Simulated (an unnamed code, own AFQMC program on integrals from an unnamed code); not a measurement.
# The sulfur atom (quintet): quantum Monte Carlo beside coupled cluster, 6-31G, part 2 of 3

unnamed code, Gaussian basis, and an in-house AFQMC program on its integrals; all values are calculated; 6-31G, frozen cores.

## (12) Phaseless AFQMC, CISD trial on ROHF

It reads the integrals that the CCSD(T) run on this determinant wrote.

The run is started by

```
afqmc ham --method phaseless --trial cisd --walkers 200 --populations 1 --least-time 40 --time-step 0.005 --steps-per-block 50 --equilibration-blocks 28 --max-blocks 300 --target-error 0.00029 --factor-cut 1e-05 --start spin_pure --seed 709 --release-times 0.24,0.5,1,1.5 --release-step 0.02 --release-every 4 --taylor-order 6
```

The program printed:

```text
orbitals 8  electrons 5 1  factors 29 of 61
reference energy -397.05335787 Eh
CCSD correlation -0.03274274 Eh in 8 cycles, weight of the determinant in the CISD state 0.9557
energy of the start -397.086101 Eh
 block  time / (1/Eh)  mean weight  energy / Eh
     1     0.250  0.9997  -397.086110
     2     0.500  1.0000  -397.086164
     3     0.750  1.0001  -397.086198
     4     1.000  0.9999  -397.086209
     5     1.250  1.0003  -397.086202
     6     1.500  1.0003  -397.086207
     7     1.750  0.9996  -397.086220
     8     2.000  1.0001  -397.086232
     9     2.250  0.9996  -397.086241
    10     2.500  1.0005  -397.086300
    13     3.250  1.0003  -397.086427
    17     4.250  0.9999  -397.086319
    21     5.250  1.0000  -397.086302
    25     6.250  1.0001  -397.086274
    29     7.250  0.9997  -397.086571
    33     8.250  0.9999  -397.086402
    37     9.250  0.9999  -397.086465
    41    10.250  1.0001  -397.086331
    45    11.250  1.0000  -397.086338
    49    12.250  0.9999  -397.086409
    53    13.250  0.9999  -397.086467
    57    14.250  1.0001  -397.086468
    61    15.250  1.0001  -397.086304
    65    16.250  1.0002  -397.086399
    69    17.250  1.0005  -397.086382
    73    18.250  1.0000  -397.086306
    77    19.250  0.9999  -397.086502
    81    20.250  1.0001  -397.086434
    85    21.250  1.0003  -397.086358
    89    22.250  1.0001  -397.086404
    93    23.250  0.9997  -397.086403
    97    24.250  1.0002  -397.086360
   101    25.250  1.0001  -397.086406
   105    26.250  0.9997  -397.086469
   109    27.250  1.0000  -397.086408
   113    28.250  1.0000  -397.086368
   117    29.250  0.9998  -397.086341
   121    30.250  1.0002  -397.086436
   125    31.250  0.9997  -397.086392
   129    32.250  1.0000  -397.086452
   133    33.250  1.0001  -397.086431
   137    34.250  0.9998  -397.086487
   141    35.250  1.0003  -397.086297
   145    36.250  1.0000  -397.086354
   149    37.250  0.9999  -397.086359
   153    38.250  0.9999  -397.086294
   157    39.250  1.0003  -397.086395
   161    40.250  0.9999  -397.086399
   165    41.250  1.0000  -397.086239
   169    42.250  1.0001  -397.086453
   173    43.250  0.9998  -397.086304
   177    44.250  0.9997  -397.086585
   181    45.250  1.0001  -397.086416
   185    46.250  0.9997  -397.086361
blocks merged  error / Eh  count
     1  0.000007  160
     2  0.000008  80
     4  0.000010  40
     8  0.000012  20
    16  0.000014  10
released: time / (1/Eh)  energy / Eh  error  mean overlap
  0.24  -397.086417  0.000013  0.9979
  0.50  -397.086423  0.000016  0.9954
  1.00  -397.086429  0.000014  0.9953
  1.50  -397.086425  0.000015  0.9911
energy -397.086400 +/- 0.000012 Eh
```

Energy -10805.2714 ± 0.0003 eV. Caveats: constraint bias not in the error.

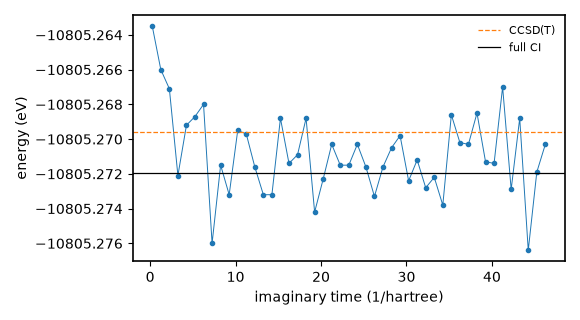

Block energies along the walk.

## (13) Phaseless AFQMC, single-determinant trial on ROHF

It reads the integrals that the CCSD(T) run on this determinant wrote.

The run is started by

```
afqmc ham --method phaseless --trial hf --walkers 400 --populations 1 --least-time 40 --time-step 0.005 --steps-per-block 20 --equilibration-blocks 112 --max-blocks 600 --target-error 0.00087 --factor-cut 1e-05 --start spin_pure --seed 8830 --taylor-order 6
```

The program printed:

```text
orbitals 8  electrons 5 1  factors 29 of 61
reference energy -397.05335787 Eh
CCSD correlation -0.03274274 Eh in 8 cycles, weight of the determinant in the CISD state 0.9557
energy of the start -397.053358 Eh
 block  time / (1/Eh)  mean weight  energy / Eh
     1     0.100  0.9998  -397.056254
     2     0.200  1.0001  -397.058764
     3     0.300  1.0001  -397.061199
     4     0.400  1.0002  -397.063178
     5     0.500  1.0002  -397.064744
     6     0.600  0.9999  -397.066869
     7     0.700  1.0000  -397.068191
     8     0.800  1.0002  -397.069823
     9     0.900  1.0002  -397.070034
    10     1.000  1.0001  -397.071055
    13     1.300  1.0001  -397.074289
    25     2.500  1.0000  -397.079082
    37     3.700  1.0002  -397.080330
    49     4.900  1.0000  -397.086439
    61     6.100  0.9998  -397.081240
    73     7.300  0.9998  -397.083608
    85     8.500  0.9998  -397.087215
    97     9.700  0.9999  -397.084894
   109    10.900  0.9998  -397.083665
   121    12.100  1.0002  -397.085241
   133    13.300  0.9998  -397.084240
   145    14.500  1.0000  -397.085814
   157    15.700  1.0001  -397.086765
   169    16.900  0.9999  -397.084750
   181    18.100  1.0000  -397.085979
   193    19.300  1.0000  -397.087511
   205    20.500  1.0005  -397.085140
   217    21.700  1.0002  -397.091568
   229    22.900  1.0001  -397.082187
   241    24.100  1.0002  -397.079510
   253    25.300  0.9998  -397.081627
   265    26.500  0.9999  -397.083035
   277    27.700  1.0002  -397.082838
   289    28.900  1.0001  -397.082285
   301    30.100  1.0003  -397.084628
   313    31.300  0.9999  -397.087573
   325    32.500  0.9997  -397.086425
   337    33.700  1.0002  -397.081290
   349    34.900  0.9990  -397.082100
   361    36.100  1.0003  -397.083233
   373    37.300  0.9998  -397.085285
   385    38.500  1.0000  -397.089641
   397    39.700  0.9997  -397.086114
   409    40.900  0.9999  -397.083047
   421    42.100  1.0000  -397.081344
   433    43.300  0.9995  -397.086389
   445    44.500  0.9999  -397.079478
   457    45.700  0.9999  -397.081574
   469    46.900  1.0001  -397.085769
   481    48.100  0.9997  -397.086781
   493    49.300  0.9998  -397.085248
   505    50.500  1.0002  -397.081463
blocks merged  error / Eh  count
     1  0.000164  400
     2  0.000226  200
     4  0.000298  100
     8  0.000382  50
    16  0.000497  25
    32  0.000540  12
energy -397.084630 +/- 0.000497 Eh
```

Energy -10805.2232 ± 0.0135 eV. The run doesn't count as converged. Caveats: constraint bias not in the error; error not settled.

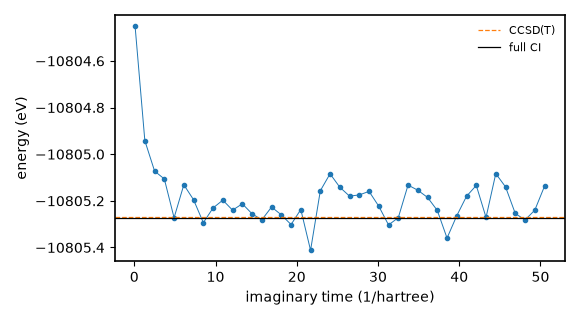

Block energies along the walk.

## (14) Free-projection AFQMC, CISD trial on ROHF

It reads the integrals that the CCSD(T) run on this determinant wrote.

The run is started by

```
afqmc ham --method free --trial cisd --walkers 200 --time-step 0.03 --max-blocks 80 --target-error 0.00029 --factor-cut 1e-05 --seed 1556 --times 0,0.3,0.6,1.2,1.8,2.4,3.6,4.8,6 --taylor-order 8
```

The program printed:

```text
orbitals 8  electrons 5 1  factors 29 of 61
reference energy -397.05335787 Eh
CCSD correlation -0.03274274 Eh in 8 cycles, weight of the determinant in the CISD state 0.9557
repeat  energy at the last time / Eh  error
    10  -397.086434  0.000024
    20  -397.086423  0.000016
    30  -397.086432  0.000014
time / (1/Eh)  energy / Eh  error  mean overlap
  0.00  -397.086104  0.000001  1.0472
  0.30  -397.086254  0.000006  1.0467
  0.60  -397.086328  0.000008  1.0465
  1.20  -397.086397  0.000010  1.0415
  1.80  -397.086416  0.000011  1.0405
  2.40  -397.086413  0.000011  1.0431
  3.60  -397.086419  0.000014  1.0434
  4.80  -397.086405  0.000011  1.0402
  6.00  -397.086432  0.000013  1.0421
energy -397.086432 +/- 0.000013 Eh
```

Energy -10805.2723 ± 0.0004 eV. Caveats: remainder of the start not in the error.

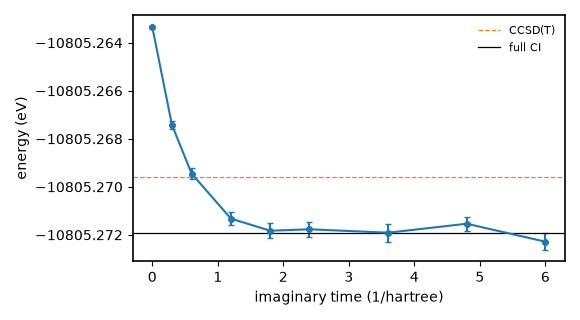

Energy against projection time, with error bars.

## (15) Free-projection AFQMC, first-order trial on ROHF (settings varied)

It reads the integrals that the CCSD(T) run on this determinant wrote.

The run is started by

```
afqmc ham --method free --trial mp1 --walkers 100 --time-step 0.05 --max-blocks 60 --target-error 0.00058 --factor-cut 1e-05 --seed 5427 --times 0.0,0.4,0.8,1.6,2.4 --taylor-order 4
```

The program printed:

```text
orbitals 8  electrons 5 1  factors 29 of 61
reference energy -397.05335787 Eh
CCSD correlation -0.03274274 Eh in 8 cycles, weight of the determinant in the CISD state 0.9557
repeat  energy at the last time / Eh  error
    10  -397.086115  0.000335
    20  -397.086160  0.000271
    30  -397.086144  0.000208
time / (1/Eh)  energy / Eh  error  mean overlap
  0.00  -397.086107  0.000212  1.0245
  0.40  -397.086396  0.000211  1.0211
  0.80  -397.086290  0.000190  1.0243
  1.60  -397.086606  0.000210  1.0131
  2.40  -397.086191  0.000207  1.0213
energy -397.086191 +/- 0.000207 Eh
```

Energy -10805.2657 ± 0.0056 eV. Caveats: remainder of the start not in the error.

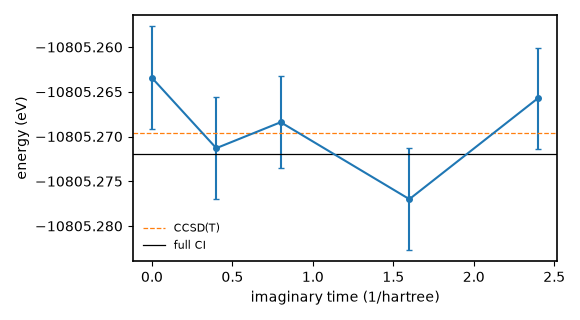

Energy against projection time, with error bars.

## (16) Phaseless AFQMC, first-order trial on ROHF (settings varied)

It reads the integrals that the CCSD(T) run on this determinant wrote.

The run is started by

```
afqmc ham --method phaseless --trial mp1 --walkers 10 --populations 1 --least-time 40 --time-step 0.02 --steps-per-block 10 --equilibration-blocks 30 --max-blocks 100 --target-error 0.00058 --factor-cut 1e-05 --start determinant --seed 7330 --taylor-order 8
```

The program printed:

```text
orbitals 8  electrons 5 1  factors 29 of 61
reference energy -397.05335787 Eh
CCSD correlation -0.03274274 Eh in 8 cycles, weight of the determinant in the CISD state 0.9557
energy of the start -397.072156 Eh
 block  time / (1/Eh)  mean weight  energy / Eh
     1     0.200  1.0038  -397.073429
     2     0.400  0.9947  -397.074583
     3     0.600  1.0027  -397.077130
     4     0.800  1.0059  -397.079000
     5     1.000  1.0050  -397.080071
     6     1.200  0.9991  -397.079921
     7     1.400  0.9957  -397.079074
     8     1.600  0.9979  -397.077787
     9     1.800  0.9999  -397.080015
    10     2.000  1.0009  -397.080526
    13     2.600  1.0008  -397.089112
    16     3.200  0.9993  -397.088920
    19     3.800  1.0032  -397.082686
    22     4.400  1.0005  -397.078906
    25     5.000  0.9963  -397.083400
    28     5.600  1.0023  -397.077065
    31     6.200  0.9970  -397.081146
    34     6.800  0.9962  -397.081341
    37     7.400  1.0046  -397.082042
    40     8.000  1.0018  -397.080474
    43     8.600  0.9998  -397.083258
    46     9.200  1.0010  -397.082020
    49     9.800  1.0002  -397.096021
    52    10.400  1.0035  -397.087627
    55    11.000  0.9963  -397.090056
    58    11.600  0.9914  -397.089045
    61    12.200  1.0030  -397.086021
    64    12.800  1.0027  -397.083587
    67    13.400  1.0038  -397.080446
    70    14.000  0.9935  -397.085633
    73    14.600  1.0013  -397.088389
    76    15.200  0.9970  -397.088724
    79    15.800  1.0054  -397.090884
    82    16.400  1.0066  -397.086264
    85    17.000  1.0022  -397.086673
    88    17.600  1.0041  -397.081852
    91    18.200  1.0025  -397.081010
    94    18.800  1.0035  -397.084579
    97    19.400  1.0001  -397.089501
   100    20.000  0.9971  -397.101095
   103    20.600  0.9936  -397.088335
   106    21.200  0.9968  -397.080746
   109    21.800  1.0053  -397.088341
   112    22.400  0.9992  -397.085938
   115    23.000  1.0053  -397.089512
   118    23.600  0.9953  -397.089197
   121    24.200  1.0035  -397.081016
   124    24.800  1.0013  -397.084529
   127    25.400  0.9976  -397.078228
   130    26.000  1.0054  -397.079743
blocks merged  error / Eh  count
     1  0.000519  100
     2  0.000690  50
     4  0.000913  25
     8  0.000930  12
energy -397.085994 +/- 0.000913 Eh
```

Energy -10805.2604 ± 0.0248 eV. The run doesn't count as converged. Caveats: constraint bias not in the error; error not settled; error above the target.

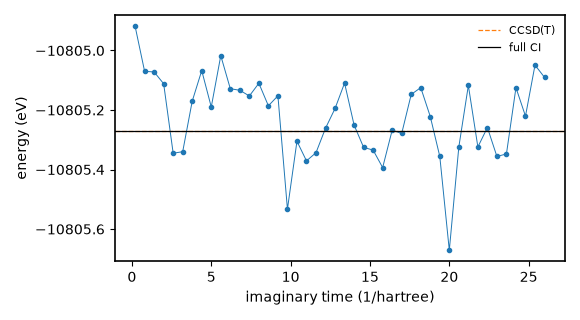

Block energies along the walk.

## (17) CCSD(T) on UHF

File in.yaml:

```yaml
crystal:
  periodic: [false, false, false]
  atoms:
    - {symbol: S, position_ang: [0.000000, 0.000000, 0.000000]}
basis:
  gaussian: {orbitals: 6-31G}
magnetization: {spin_polarized: true, initial_magnetization: 4}
correlation: {method: ccsd_t, electrons: outside_noble_gas, hamiltonian_folder: ham}
```

The run is started by

```
dft run in.yaml --threads 1 --pin off --events-out ev --progress --plain --max-ram 1382MiB
```

The program printed:

```text
Functional definition: HF
  name "HF"
  cite "Fock, Z. Phys. 61, 126 (1930) doi:10.1007/BF01340294"
  parent pbe
  exchange = exact_x
  correlation = 0
59 factors; integrals over basis functions are off by at most 1.2e-4 eV
mean field evaluation 1: about -10803.8553 eV, gradient 4.2e0 eV
mean field evaluation 2: about -10804.2193 eV, gradient 4.0e0 eV
mean field evaluation 4: about -10804.3715 eV, gradient 2.3e-1 eV
mean field evaluation 8: about -10804.3722 eV, gradient 4.7e-7 eV
mean field evaluation 16: about -10804.1879 eV, gradient 1.4e0 eV
mean field evaluation 32: about -10802.2245 eV, gradient 9.0e-1 eV
a density is far from that of the atoms, so the factors are made again for it
61 factors; integrals over basis functions are off by at most 1.8e-5 eV
mean field evaluation 64: about -10804.3622 eV, gradient 9.6e-1 eV
mean field evaluation 96: about -10801.8997 eV, gradient 1.6e-1 eV
mean field -10804.37234886 eV, -397.0533603539 hartree, gradient 3.4e-6 eV, S^2 6.000001; 4 other end points of the search recorded, 0 dependent functions left out
determinant -10804.37234886 eV, -397.0533603539 hartree, with singles and doubles -10805.26317385 eV, -397.0860975687 hartree
determinant -10801.89995633 eV, -396.9625016045 hartree, with singles and doubles -10802.50304219 eV, -396.9846646010 hartree
5 core orbitals not correlated: weight in the atoms' cores, before any rotation towards them, 1.000 or more for the frozen orbitals, at most 0.000 for the correlated occupied ones
reference -10804.37234886 eV, -397.0533603539 hartree; 5, 1 occupied and 3, 7 virtual orbitals, 61 factors
second order -0.51151489 eV of doubles, -0.00000000 eV of singles
cycle   1  -0.89089983 eV  change   -7.5e-5 eV  update   2.3e-5
cycle   2  -0.89096349 eV  change   -6.4e-5 eV  update   1.1e-5
cycle   3  -0.89096366 eV  change   -1.8e-7 eV  update   3.4e-7
perturbative correction -0.00633955 eV, -0.0002329741 hartree
Total energy: -10805.26965207 eV, -397.0863356388 hartree
```

It took 0.24 s on 1 thread of Arm Neoverse V1, shared host.

From the report: ⟨S²⟩ of the determinant 6.000 (pure quintet: 6.00); correlation -0.8973 eV; T1 0.005; largest double amplitude 0.11.

This run also writes the integrals to the folder ham.

## (18) CCSDT(Q) on UHF

File in.yaml:

```yaml
crystal:
  periodic: [false, false, false]
  atoms:
    - {symbol: S, position_ang: [0.000000, 0.000000, 0.000000]}
basis:
  gaussian: {orbitals: 6-31G}
magnetization: {spin_polarized: true, initial_magnetization: 4}
correlation: {method: ccsdt_q, electrons: outside_noble_gas}
```

The command is unchanged.

The program printed, shortened:

```text
Functional definition: HF
  name "HF"
  cite "Fock, Z. Phys. 61, 126 (1930) doi:10.1007/BF01340294"
  parent pbe
[...]
78 factors; integrals over basis functions are off by at most 2.1e-8 eV
[...]
mean field -10804.37239083 eV, -397.0533618962 hartree, gradient 5.3e-7 eV, S^2 6.000001; 3 other end points of the search recorded, 0 dependent functions left out
[...]
reference -10804.37239083 eV, -397.0533618962 hartree; 5, 1 occupied and 3, 7 virtual orbitals, 78 factors
second order -0.51151602 eV of doubles, -0.00000000 eV of singles
cycle   1  -0.72006339 eV  change   -2.1e-1 eV  update   5.5e-2
[...]
cycle   9  -0.89975865 eV  change   -3.4e-7 eV  update   5.6e-8
perturbative correction 0.00009823 eV, 0.0000036099 hartree
Total energy: -10805.27205125 eV, -397.0864238071 hartree
```

Wall time 0.93 s (1 thread of Arm Neoverse V1, shared host).

From the report: ⟨S²⟩ of the determinant 6.000 (pure quintet: 6.00); correlation -0.8997 eV; T1 0.004; largest double amplitude 0.11.

[end of part 2 of 3]
